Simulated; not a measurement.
# Single-point calculation, with input and output: CO

- system: CO
- method: RKS PBE-D4/def2-TZVPPD

The input adds 5 ghost centres (basis functions without nuclei or electrons, not drawn) at the places of a partner molecule, so the energy is that in the basis of the pair. The geometry: rigid move from PBE0-D4/def2-TZVP.

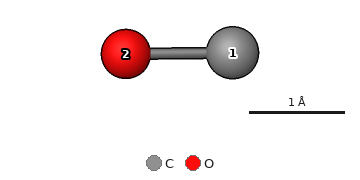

The structure (ball-and-stick view, seen at a tilt; atoms are numbered from 1 in the order of the input). Bond lengths as drawn: C–O 1.12 Å.

## Input file
```yaml
crystal:
  periodic: [false, false, false]
  atoms:
    - {symbol: C, position_ang: [0.099579, -0.313869, -2.392534]}
    - {symbol: O, position_ang: [0.626265, 0.045627, -3.316920]}
basis:
  gaussian:
    orbitals: "def2-TZVPPD.json"
    ghost_atoms:
      - {symbol: Si, position_ang: [-0.692190, 0.136489, 4.743592]}
      - {symbol: Cl, position_ang: [0.765173, 1.439002, 4.101660]}
      - {symbol: H, position_ang: [-0.809493, 0.277673, 6.213548]}
      - {symbol: H, position_ang: [-0.285866, -1.241390, 4.389165]}
      - {symbol: H, position_ang: [-1.969590, 0.494197, 4.088178]}
hamiltonian: {xc: pbe, dispersion: d4}
```

Launch command:
```bash
dft run in.yaml --threads 4 --pin off --events-out ev --progress --plain --max-ram 9574MiB
```

## Output
```
Functional definition: PBE
  name "PBE"
  cite "Perdew, Burke & Ernzerhof, Phys. Rev. Lett. 77, 3865 (1996) doi:10.1103/PhysRevLett.77.3865"
  parent pbe
  parameter kappa = 0.804
  parameter beta = 0.06672455060314922
  exchange = pbe_x(kappa = kappa, mu = beta*pi^2/3)
  correlation = pbe_c(beta = beta)
1139 factors; their error is unknown
mean field evaluation 1: about -3079.0189 eV, gradient 3.8e1 eV
mean field evaluation 2: about -3070.4991 eV, gradient 8.0e1 eV
mean field evaluation 4: about -3081.2617 eV, gradient 1.4e0 eV
mean field evaluation 8: about -3081.2646 eV, gradient 1.6e-2 eV
mean field -3081.26462247 eV, -113.2343863195 hartree, gradient 4.8e-5 eV, S^2 0.000000; 0 other end points of the search recorded, 0 dependent functions left out
reference -3081.26465956 eV, -113.2343876827 hartree; 7, 7 occupied and 220, 220 virtual orbitals, 1139 factors
Total energy: -3081.27527572 eV, -113.2347778194 hartree
```

## Key numbers

```tsv
quantity	value
outcome	converged
total energy	−3081.2753 eV
mean-field energy	−3081.2647 eV
dispersion energy	−0.0106 eV
SCF solution under orbital rotations	stable
hardware	4 threads of Arm Neoverse V1, 23 GiB of memory available, shared host
wall time	0.9 s (CPU time 3 s)
peak memory	0.45 GiB
```
